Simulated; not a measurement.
# Spin–orbit coupling in the absorption of SrO

SrO in the cubic space group Fm3̄m, a = 5.133 Å. Both runs use PBE on 10 × 10 × 10 k-points, from independent transitions between the bands; one adds spin–orbit coupling. The plot shows ε₂.

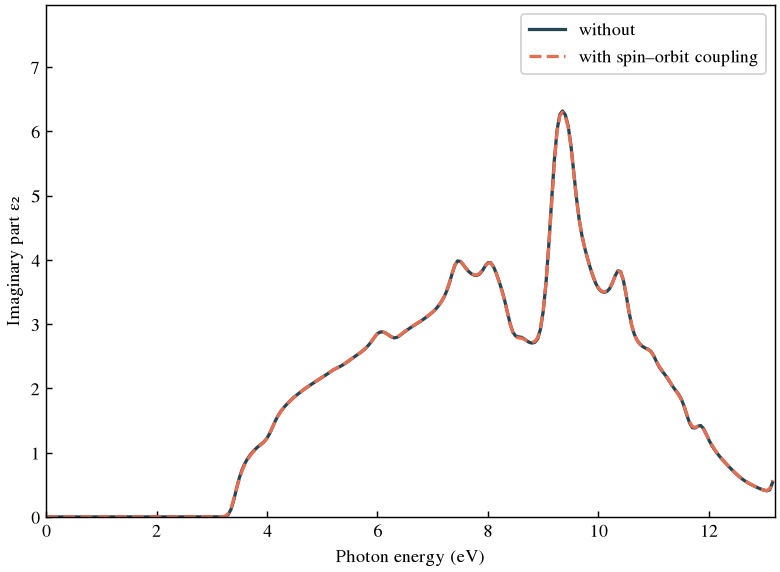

| run | smallest vertical gap (eV) | ε∞ | one peak of ε₂ (eV) |
| --- | --- | --- | --- |
| without | 3.38 | 3.95 | 9.3 |
| with spin–orbit coupling | 3.34 | 3.95 | 9.3 |

The coupling changes the smallest vertical gap by −0.04 eV. In the range drawn the two curves lie at most 1 % of the tallest peak apart. Small bumps can be left over from the k-mesh. The attraction between electron and hole is left out; it would move strength to lower energies. Local fields are left out. PBE as a rule gives too small a gap.

Values given without a source come from calculations.

Measured cost of the runs behind these results (SCF and optical response, SrO, 2 atoms, k-mesh 8×8×8, cutoff 420 eV, dense mesh 10×10×10), all on 4 threads of Intel Xeon Platinum 8488C (Sapphire Rapids), shared host:

| level | wall time |
| --- | --- |
| PBE | 3.1 s |
| PBE, spin-orbit | 17 s |
